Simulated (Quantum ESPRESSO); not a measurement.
## Run report: MnNi3, single-point calculation (part 1 of 4)

MnNi3 (4 atoms in the cell), computed with Kohn-Sham DFT of a periodic cell, PBEsol, DFT+U, GBRV 1.5 PBEsol, spin-polarised (Quantum ESPRESSO 7.5).

The structure derives from an entry of the Crystallography Open Database.

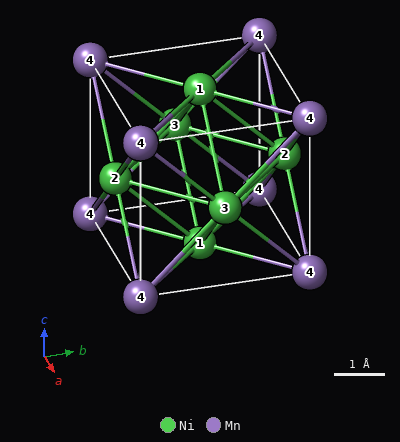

Fig. 1: The structure as given in the input (ball-and-stick view of the cell of the calculation, seen at an oblique angle; atoms are numbered from 1 in the order of the input). An atom can appear more than once, as a periodic image.

Input:
```
&CONTROL
  calculation = 'scf'
  prefix = 'pwscf'
  outdir = './tmp'
  pseudo_dir = './pseudo'
  tprnfor = .true.
  tstress = .true.
  disk_io = 'low'
/
&SYSTEM
  ibrav = 0
  nat = 4
  ntyp = 3
  ecutwfc = 45
  ecutrho = 360
  nbnd = 49
  occupations = 'smearing'
  smearing = 'fd'
  degauss = 0.00367493
  nspin = 2
  starting_magnetization(1) = 0.0556
  starting_magnetization(2) = -0.0556
  starting_magnetization(3) = -0.2667
/
&ELECTRONS
  conv_thr = 8d-10
  electron_maxstep = 120
  mixing_beta = 0.3
/
ATOMIC_SPECIES
Ni1   58.6934 ni_pbesol_v1.4.uspp.F.UPF
Ni2   58.6934 ni_pbesol_v1.4.uspp.F.UPF
Mn    54.9380 mn_pbesol_v1.5.uspp.F.UPF
CELL_PARAMETERS angstrom
   3.5930000000    0.0000000000    0.0000000000
   0.0000000000    3.5930000000    0.0000000000
   0.0000000000    0.0000000000    3.5930000000
ATOMIC_POSITIONS angstrom
Ni1    1.7965000000    1.7965000000    0.0000000000
Ni2    1.7965000000    0.0000000000    1.7965000000
Ni1    0.0000000000    1.7965000000    1.7965000000
Mn     0.0000000000    0.0000000000    0.0000000000
K_POINTS automatic
5 5 5 0 0 0
HUBBARD {ortho-atomic}
U Ni1-3d 8.0
U Ni2-3d 8.0
U Mn-3d 8.0
```

File pp_density.in:
```
&INPUTPP
  prefix = 'pwscf'
  outdir = './tmp'
  filplot = 'density.dat'
  plot_num = 0
/
&PLOT
  nfile = 1
  filepp(1) = 'density.dat'
  iflag = 3
  output_format = 6
  fileout = 'density.cube'
/
```

File pp_potential.in:
```
&INPUTPP
  prefix = 'pwscf'
  outdir = './tmp'
  filplot = 'potential.dat'
  plot_num = 11
/
&PLOT
  nfile = 1
  filepp(1) = 'potential.dat'
  iflag = 3
  output_format = 6
  fileout = 'potential.cube'
/
```

File pp_spin.in:
```
&INPUTPP
  prefix = 'pwscf'
  outdir = './tmp'
  filplot = 'spin.dat'
  plot_num = 6
/
&PLOT
  nfile = 1
  filepp(1) = 'spin.dat'
  iflag = 3
  output_format = 6
  fileout = 'spin.cube'
/
```

Hardware: 2 threads of Arm Neoverse V2, 24 GiB of memory available, shared host.

Launched with:
```bash
OMP_NUM_THREADS=1 mpirun -n 2 pw.x -nk 2 -in pw.in > pw.out
OMP_NUM_THREADS=1 mpirun -n 1 pp.x -in pp_density.in > pp_density.out
OMP_NUM_THREADS=1 mpirun -n 1 pp.x -in pp_potential.in > pp_potential.out
OMP_NUM_THREADS=1 mpirun -n 1 pp.x -in pp_spin.in > pp_spin.out
```

Output:
```
This program is part of the open-source Quantum ESPRESSO suite
     for quantum simulation of materials; please cite
         "P. Giannozzi et al., J. Phys.:Condens. Matter 21 395502 (2009);
         "P. Giannozzi et al., J. Phys.:Condens. Matter 29 465901 (2017);
         "P. Giannozzi et al., J. Chem. Phys. 152 154105 (2020);
          URL
     in publications or presentations arising from this work. More details at

     Message from routine setup:
     using ibrav=0 with symmetry is DISCOURAGED, use correct ibrav instead

     K-points division:     npool     =       2
     Subspace diagonalization in iterative solution of the eigenvalue problem:
     a serial algorithm will be used

     G-vector sticks info
     --------------------
     sticks:   dense  smooth     PW     G-vecs:    dense   smooth      PW
     Sum        1313     665    193                36137    12893    2103

     Using Slab Decomposition

     bravais-lattice index     =            0
     lattice parameter (alat)  =       6.7898  a.u.
     unit-cell volume          =     313.0172 (a.u.)^3
     number of atoms/cell      =            4
     number of atomic types    =            3
     number of electrons       =        69.00
     number of Kohn-Sham states=           49
     kinetic-energy cutoff     =      45.0000  Ry
     charge density cutoff     =     360.0000  Ry
     scf convergence threshold =      8.0E-10
     mixing beta               =       0.3000
     number of iterations used =            8  plain     mixing
     Exchange-correlation= SLA  PW   PSX  PSC
                           (   1   4  10   8   0   0   0)
     Hubbard projectors: ortho-atomic
     Hubbard parameters of DFT+U (Dudarev formulation) in eV:
     U(Ni1-3d) =  8.0000
     U(Ni2-3d) =  8.0000
     U(Mn-3d) =  8.0000

     Internal variables: lda_plus_u =T, lda_plus_u_kind = 0

     Internal variables: orbital_resolved =F, hub_pot_fix =F, apply_U = F

     celldm(1)=   6.789786  celldm(2)=   0.000000  celldm(3)=   0.000000
     celldm(4)=   0.000000  celldm(5)=   0.000000  celldm(6)=   0.000000

     crystal axes: (cart. coord. in units of alat)
               a(1) = (   1.000000   0.000000   0.000000 )
               a(2) = (   0.000000   1.000000   0.000000 )
               a(3) = (   0.000000   0.000000   1.000000 )

     reciprocal axes: (cart. coord. in units 2 pi/alat)
               b(1) = (  1.000000  0.000000  0.000000 )
               b(2) = (  0.000000  1.000000  0.000000 )
               b(3) = (  0.000000  0.000000  1.000000 )

     PseudoPot. # 1 for Ni read from file:
     ni_pbesol_v1.4.uspp.F.UPF
     Pseudo is Ultrasoft + core correction, Zval = 18.0
     Generated by new atomic code, or converted to UPF format
     Using radial grid of  865 points,  6 beta functions with:
                l(1) =   0
                l(2) =   0
                l(3) =   1
                l(4) =   1
                l(5) =   2
                l(6) =   2
     Q(r) pseudized with 10 coefficients,  rinner =    0.980   0.980   0.980
                                                       0.980   0.980

     PseudoPot. # 2 for Ni read from file:
     ni_pbesol_v1.4.uspp.F.UPF
     Pseudo is Ultrasoft + core correction, Zval = 18.0
     Generated by new atomic code, or converted to UPF format
     Using radial grid of  865 points,  6 beta functions with:
                l(1) =   0
                l(2) =   0
                l(3) =   1
                l(4) =   1
                l(5) =   2
                l(6) =   2
     Q(r) pseudized with 10 coefficients,  rinner =    0.980   0.980   0.980
                                                       0.980   0.980

     PseudoPot. # 3 for Mn read from file:
     mn_pbesol_v1.5.uspp.F.UPF
     Pseudo is Ultrasoft + core correction, Zval = 15.0
     Generated by new atomic code, or converted to UPF format
     Using radial grid of  859 points,  6 beta functions with:
                l(1) =   0
                l(2) =   0
                l(3) =   1
                l(4) =   1
                l(5) =   2
                l(6) =   2
     Q(r) pseudized with  8 coefficients,  rinner =    0.950   0.950   0.950
                                                       0.950   0.950

     atomic species   valence    mass     pseudopotential
     Ni1              18.00    58.69340     Ni( 1.00)
     Ni2              18.00    58.69340     Ni( 1.00)
     Mn               15.00    54.93800     Mn( 1.00)

     Starting magnetic structure
     atomic species   magnetization
     Ni1             0.056
     Ni2            -0.056
     Mn             -0.267

     16 Sym. Ops., with inversion, found

   Cartesian axes

     site n.     atom                  positions (alat units)
         1        Ni1    tau(   1) = (   0.5000000   0.5000000   0.0000000  )
         2        Ni2    tau(   2) = (   0.5000000   0.0000000   0.5000000  )
         3        Ni1    tau(   3) = (   0.0000000   0.5000000   0.5000000  )
         4        Mn     tau(   4) = (   0.0000000   0.0000000   0.0000000  )

     number of k points=    18  Fermi-Dirac smearing, width (Ry)=  0.0037
                       cart. coord. in units 2pi/alat
        k(    1) = (   0.0000000   0.0000000   0.0000000), wk =   0.0080000
        k(    2) = (   0.0000000   0.0000000   0.2000000), wk =   0.0320000
        k(    3) = (   0.0000000   0.0000000   0.4000000), wk =   0.0320000
        k(    4) = (   0.0000000   0.2000000   0.2000000), wk =   0.0640000
        k(    5) = (   0.0000000   0.2000000   0.4000000), wk =   0.0640000
        k(    6) = (   0.0000000   0.4000000   0.4000000), wk =   0.0640000
        k(    7) = (   0.2000000   0.2000000   0.2000000), wk =   0.0640000
        k(    8) = (   0.2000000   0.2000000   0.4000000), wk =   0.1280000
        k(    9) = (   0.2000000   0.4000000   0.4000000), wk =   0.1280000
        k(   10) = (   0.4000000   0.4000000   0.4000000), wk =   0.0640000
        k(   11) = (   0.0000000   0.2000000   0.0000000), wk =   0.0160000
        k(   12) = (   0.0000000   0.4000000   0.0000000), wk =   0.0160000
        k(   13) = (   0.2000000   0.0000000   0.2000000), wk =   0.0320000
        k(   14) = (   0.2000000   0.4000000   0.0000000), wk =   0.0640000
        k(   15) = (   0.4000000   0.0000000   0.2000000), wk =   0.0640000
        k(   16) = (   0.4000000   0.0000000   0.4000000), wk =   0.0320000
        k(   17) = (   0.2000000   0.4000000   0.2000000), wk =   0.0640000
        k(   18) = (   0.4000000   0.2000000   0.4000000), wk =   0.0640000

     Dense  grid:    36137 G-vectors     FFT dimensions: (  45,  45,  45)

     Smooth grid:    12893 G-vectors     FFT dimensions: (  30,  30,  30)

     Check: negative core charge=   -0.000014
     Generating pointlists ...
     new r_m :   0.2917 (alat units)  1.9805 (a.u.) for type    1
     new r_m :   0.2917 (alat units)  1.9805 (a.u.) for type    2
     new r_m :   0.2917 (alat units)  1.9805 (a.u.) for type    3

     Initial potential from superposition of free atoms

     starting charge      62.4999, renormalised to      69.0000

     STARTING HUBBARD OCCUPATIONS:

     =================== HUBBARD OCCUPATIONS ===================
     ------------------------ ATOM    1 ------------------------
     Tr[ns(  1)] (up, down, total) =   5.00000  3.00000  8.00000
     Atomic magnetic moment for atom   1 =   2.00000
     SPIN  1
     eigenvalues:
       1.000  1.000  1.000  1.000  1.000
     eigenvectors (columns):
       1.000  0.000  0.000  0.000  0.000
       0.000  1.000  0.000  0.000  0.000
       0.000  0.000  1.000  0.000  0.000
       0.000  0.000  0.000  1.000  0.000
       0.000  0.000  0.000  0.000  1.000
     occupation matrix ns (before diag.):
       1.000  0.000  0.000  0.000  0.000
       0.000  1.000  0.000  0.000  0.000
       0.000  0.000  1.000  0.000  0.000
       0.000  0.000  0.000  1.000  0.000
       0.000  0.000  0.000  0.000  1.000
     SPIN  2
     eigenvalues:
       0.600  0.600  0.600  0.600  0.600
     eigenvectors (columns):
       1.000  0.000  0.000  0.000  0.000
       0.000  1.000  0.000  0.000  0.000
       0.000  0.000  1.000  0.000  0.000
       0.000  0.000  0.000  1.000  0.000
       0.000  0.000  0.000  0.000  1.000
     occupation matrix ns (before diag.):
       0.600  0.000  0.000  0.000  0.000
       0.000  0.600  0.000  0.000  0.000
       0.000  0.000  0.600  0.000  0.000
       0.000  0.000  0.000  0.600  0.000
       0.000  0.000  0.000  0.000  0.600
     ------------------------ ATOM    2 ------------------------
     Tr[ns(  2)] (up, down, total) =   3.00000  5.00000  8.00000
     Atomic magnetic moment for atom   2 =  -2.00000
     SPIN  1
     eigenvalues:
       0.600  0.600  0.600  0.600  0.600
     eigenvectors (columns):
       1.000  0.000  0.000  0.000  0.000
       0.000  1.000  0.000  0.000  0.000
       0.000  0.000  1.000  0.000  0.000
       0.000  0.000  0.000  1.000  0.000
       0.000  0.000  0.000  0.000  1.000
     occupation matrix ns (before diag.):
       0.600  0.000  0.000  0.000  0.000
       0.000  0.600  0.000  0.000  0.000
       0.000  0.000  0.600  0.000  0.000
       0.000  0.000  0.000  0.600  0.000
       0.000  0.000  0.000  0.000  0.600
     SPIN  2
     eigenvalues:
       1.000  1.000  1.000  1.000  1.000
     eigenvectors (columns):
       1.000  0.000  0.000  0.000  0.000
       0.000  1.000  0.000  0.000  0.000
       0.000  0.000  1.000  0.000  0.000
       0.000  0.000  0.000  1.000  0.000
       0.000  0.000  0.000  0.000  1.000
     occupation matrix ns (before diag.):
       1.000  0.000  0.000  0.000  0.000
       0.000  1.000  0.000  0.000  0.000
       0.000  0.000  1.000  0.000  0.000
       0.000  0.000  0.000  1.000  0.000
       0.000  0.000  0.000  0.000  1.000
     ------------------------ ATOM    3 ------------------------
     Tr[ns(  3)] (up, down, total) =   5.00000  3.00000  8.00000
     Atomic magnetic moment for atom   3 =   2.00000
     SPIN  1
     eigenvalues:
       1.000  1.000  1.000  1.000  1.000
     eigenvectors (columns):
       1.000  0.000  0.000  0.000  0.000
       0.000  1.000  0.000  0.000  0.000
       0.000  0.000  1.000  0.000  0.000
       0.000  0.000  0.000  1.000  0.000
       0.000  0.000  0.000  0.000  1.000
     occupation matrix ns (before diag.):
       1.000  0.000  0.000  0.000  0.000
       0.000  1.000  0.000  0.000  0.000
       0.000  0.000  1.000  0.000  0.000
       0.000  0.000  0.000  1.000  0.000
       0.000  0.000  0.000  0.000  1.000
     SPIN  2
     eigenvalues:
       0.600  0.600  0.600  0.600  0.600
     eigenvectors (columns):
       1.000  0.000  0.000  0.000  0.000
       0.000  1.000  0.000  0.000  0.000
       0.000  0.000  1.000  0.000  0.000
       0.000  0.000  0.000  1.000  0.000
       0.000  0.000  0.000  0.000  1.000
     occupation matrix ns (before diag.):
       0.600  0.000  0.000  0.000  0.000
       0.000  0.600  0.000  0.000  0.000
       0.000  0.000  0.600  0.000  0.000
       0.000  0.000  0.000  0.600  0.000
       0.000  0.000  0.000  0.000  0.600
     ------------------------ ATOM    4 ------------------------
     Tr[ns(  4)] (up, down, total) =   0.00000  5.00000  5.00000
     Atomic magnetic moment for atom   4 =  -5.00000
     SPIN  1
     eigenvalues:
       0.000  0.000  0.000  0.000  0.000
     eigenvectors (columns):
       1.000  0.000  0.000  0.000  0.000
       0.000  1.000  0.000  0.000  0.000
       0.000  0.000  1.000  0.000  0.000
       0.000  0.000  0.000  1.000  0.000
       0.000  0.000  0.000  0.000  1.000
     occupation matrix ns (before diag.):
       0.000  0.000  0.000  0.000  0.000
       0.000  0.000  0.000  0.000  0.000
       0.000  0.000  0.000  0.000  0.000
       0.000  0.000  0.000  0.000  0.000
       0.000  0.000  0.000  0.000  0.000
     SPIN  2
     eigenvalues:
       1.000  1.000  1.000  1.000  1.000
     eigenvectors (columns):
       1.000  0.000  0.000  0.000  0.000
       0.000  1.000  0.000  0.000  0.000
       0.000  0.000  1.000  0.000  0.000
       0.000  0.000  0.000  1.000  0.000
       0.000  0.000  0.000  0.000  1.000
     occupation matrix ns (before diag.):
       1.000  0.000  0.000  0.000  0.000
       0.000  1.000  0.000  0.000  0.000
       0.000  0.000  1.000  0.000  0.000
       0.000  0.000  0.000  1.000  0.000
       0.000  0.000  0.000  0.000  1.000

     Number of occupied Hubbard levels =   29.0000

     Atomic wfc used for Hubbard projectors are orthogonalized

     Starting wfcs are   52 randomized atomic wfcs

     Self-consistent Calculation

     iteration #  1     ecut=    45.00 Ry     beta= 0.30
     Davidson diagonalization with overlap
     ethr =  1.00E-02,  avg # of iterations =  4.4

     =================== HUBBARD OCCUPATIONS ===================
     ------------------------ ATOM    1 ------------------------
     Tr[ns(  1)] (up, down, total) =   2.90596  1.68062  4.58658
     Atomic magnetic moment for atom   1 =   1.22534
     SPIN  1
     eigenvalues:
       0.533  0.537  0.583  0.605  0.648
     eigenvectors (columns):
      -0.000 -0.000  0.138  0.000 -0.990
      -1.000  0.000  0.000 -0.000  0.000
      -0.000 -1.000  0.000 -0.000  0.000
       0.000  0.000  0.990  0.000  0.138
       0.000  0.000  0.000 -1.000 -0.000
     occupation matrix ns (before diag.):
       0.647 -0.000 -0.000 -0.009  0.000
      -0.000  0.533 -0.000  0.000  0.000
      -0.000 -0.000  0.537  0.000  0.000
      -0.009  0.000  0.000  0.584 -0.000
       0.000  0.000  0.000 -0.000  0.605
     SPIN  2
     eigenvalues:
       0.259  0.260  0.331  0.389  0.441
     eigenvectors (columns):
       0.000 -0.000  0.000  0.361 -0.932
       0.000 -0.000  1.000 -0.000  0.000
       1.000  0.000 -0.000 -0.000 -0.000
      -0.000  0.000 -0.000 -0.932 -0.361
      -0.000  1.000  0.000  0.000 -0.000
     occupation matrix ns (before diag.):
       0.434 -0.000 -0.000  0.017  0.000
      -0.000  0.331 -0.000  0.000  0.000
      -0.000 -0.000  0.259  0.000  0.000
       0.017  0.000  0.000  0.396 -0.000
       0.000  0.000  0.000 -0.000  0.260
     ------------------------ ATOM    2 ------------------------
     Tr[ns(  2)] (up, down, total) =   1.73292  3.13559  4.86851
     Atomic magnetic moment for atom   2 =  -1.40268
     SPIN  1
     eigenvalues:
       0.265  0.265  0.344  0.406  0.453
     eigenvectors (columns):
       0.000  0.000  0.866  0.000  0.500
       0.000 -0.000  0.000 -1.000  0.000
       0.683 -0.731 -0.000  0.000  0.000
      -0.000 -0.000 -0.500  0.000  0.866
      -0.731 -0.683  0.000 -0.000 -0.000
     occupation matrix ns (before diag.):
       0.371 -0.000 -0.000  0.047  0.000
      -0.000  0.406 -0.000  0.000  0.000
      -0.000 -0.000  0.265  0.000  0.000
       0.047  0.000  0.000  0.426 -0.000
       0.000  0.000  0.000 -0.000  0.265
     SPIN  2
     eigenvalues:
       0.540  0.540  0.608  0.697  0.749
     eigenvectors (columns):
       0.000 -0.000  0.866 -0.500  0.000
       0.000 -0.000  0.000  0.000 -1.000
       0.706  0.708 -0.000 -0.000  0.000
      -0.000  0.000 -0.500 -0.866 -0.000
      -0.708  0.706  0.000  0.000 -0.000
     occupation matrix ns (before diag.):
       0.631 -0.000 -0.000  0.039  0.000
      -0.000  0.749 -0.000  0.000  0.000
      -0.000 -0.000  0.540  0.000  0.000
       0.039  0.000  0.000  0.675 -0.000
       0.000  0.000  0.000 -0.000  0.540
     ------------------------ ATOM    3 ------------------------
     Tr[ns(  3)] (up, down, total) =   2.90596  1.68062  4.58658
     Atomic magnetic moment for atom   3 =   1.22534
     SPIN  1
     eigenvalues:
       0.533  0.537  0.583  0.605  0.648
     eigenvectors (columns):
      -0.000 -0.000 -0.789 -0.000 -0.615
      -1.000  0.000 -0.000  0.000  0.000
      -0.000 -0.000  0.000 -1.000  0.000
       0.000  0.000 -0.615  0.000  0.789
       0.000  1.000  0.000 -0.000 -0.000
     occupation matrix ns (before diag.):
       0.607 -0.000 -0.000 -0.032  0.000
      -0.000  0.533 -0.000  0.000  0.000
      -0.000 -0.000  0.605  0.000  0.000
      -0.032  0.000  0.000  0.623 -0.000
       0.000  0.000  0.000 -0.000  0.537
     SPIN  2
     eigenvalues:
       0.259  0.260  0.331  0.389  0.441
     eigenvectors (columns):
      -0.000  0.000  0.000 -0.988  0.153
      -0.000  0.000  1.000  0.000 -0.000
      -0.000  1.000 -0.000  0.000 -0.000
       0.000 -0.000 -0.000 -0.153 -0.988
       1.000  0.000  0.000 -0.000  0.000
     occupation matrix ns (before diag.):
       0.390 -0.000 -0.000 -0.008  0.000
      -0.000  0.331 -0.000  0.000  0.000
      -0.000 -0.000  0.260  0.000  0.000
      -0.008  0.000  0.000  0.439 -0.000
       0.000  0.000  0.000 -0.000  0.259
     ------------------------ ATOM    4 ------------------------
     Tr[ns(  4)] (up, down, total) =   1.20025  4.44132  5.64157
     Atomic magnetic moment for atom   4 =  -3.24108
     SPIN  1
     eigenvalues:
       0.208  0.208  0.221  0.279  0.284
     eigenvectors (columns):
       0.000  0.000  0.866  0.000  0.500
       0.000  0.000  0.000 -1.000  0.000
       0.687 -0.726 -0.000  0.000  0.000
      -0.000 -0.000 -0.500  0.000  0.866
      -0.726 -0.687  0.000 -0.000 -0.000
     occupation matrix ns (before diag.):
       0.237 -0.000 -0.000  0.027  0.000
      -0.000  0.279 -0.000  0.000  0.000
      -0.000 -0.000  0.208  0.000  0.000
       0.027  0.000  0.000  0.268 -0.000
       0.000  0.000  0.000 -0.000  0.208
     SPIN  2
     eigenvalues:
       0.864  0.864  0.873  0.916  0.924
     eigenvectors (columns):
       0.000 -0.000  0.866 -0.500 -0.000
       0.000 -0.000  0.000  0.000 -1.000
       0.703  0.711 -0.000 -0.000  0.000
      -0.000  0.000 -0.500 -0.866 -0.000
      -0.711  0.703  0.000  0.000 -0.000
     occupation matrix ns (before diag.):
       0.884 -0.000 -0.000  0.019  0.000
      -0.000  0.924 -0.000  0.000  0.000
      -0.000 -0.000  0.864  0.000  0.000
       0.019  0.000  0.000  0.905 -0.000
       0.000  0.000  0.000 -0.000  0.864

     Number of occupied Hubbard levels =   19.6832
```

Timing: the PBEsol+U single point behind this (4 atoms in its input) took 73 s of wall time on 2 MPI ranks of Arm Neoverse V2. The machine was shared with other jobs, which can slow a run.
